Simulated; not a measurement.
# CuCl: vibrational heat capacity

Nantokite (CuCl, space group F4̄3m, No. 216), a = 5.207 Å. The phonons behind the curve were computed with LDA from force constants that density-functional perturbation theory gave on 4 × 4 × 4 wavevectors (a plane-wave cutoff of 420 eV and 8 × 8 × 8 k-points), at the computed lattice constants.

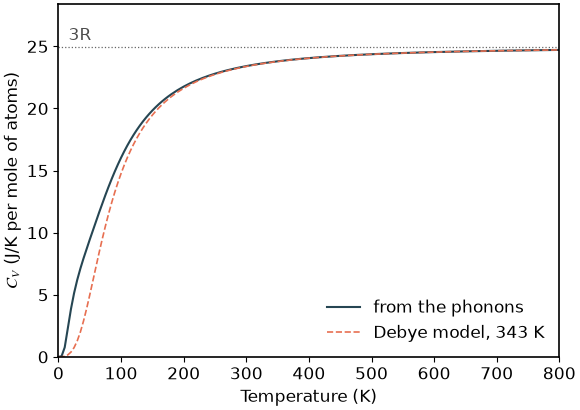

At 300 K the heat capacity is 23.4 J/K per mole of atoms, 94 % of the classical 3R = 24.9. Half of 3R is reached at 71 K and 90 % at 230 K. The highest phonon frequency is 286 cm⁻¹, which corresponds to 412 K: far below that temperature the stiffest modes are hardly excited. The dashed line is a Debye model with 343 K, taken from the second moment of the spectrum. It departs most near 35 K, where it is 5.1 J/K lower than the sum over the computed modes. The calculation is harmonic and at constant volume, so a measured heat capacity at constant pressure lies somewhat higher at high temperature.

Measured cost: 2.7 min on 4 threads of Intel Xeon at 2.50GHz (Skylake/Cascade Lake), shared host (DFPT phonons, LDA, CuCl, 2 atoms, k-mesh 8×8×8, cutoff 420 eV, q-mesh 4×4×4).
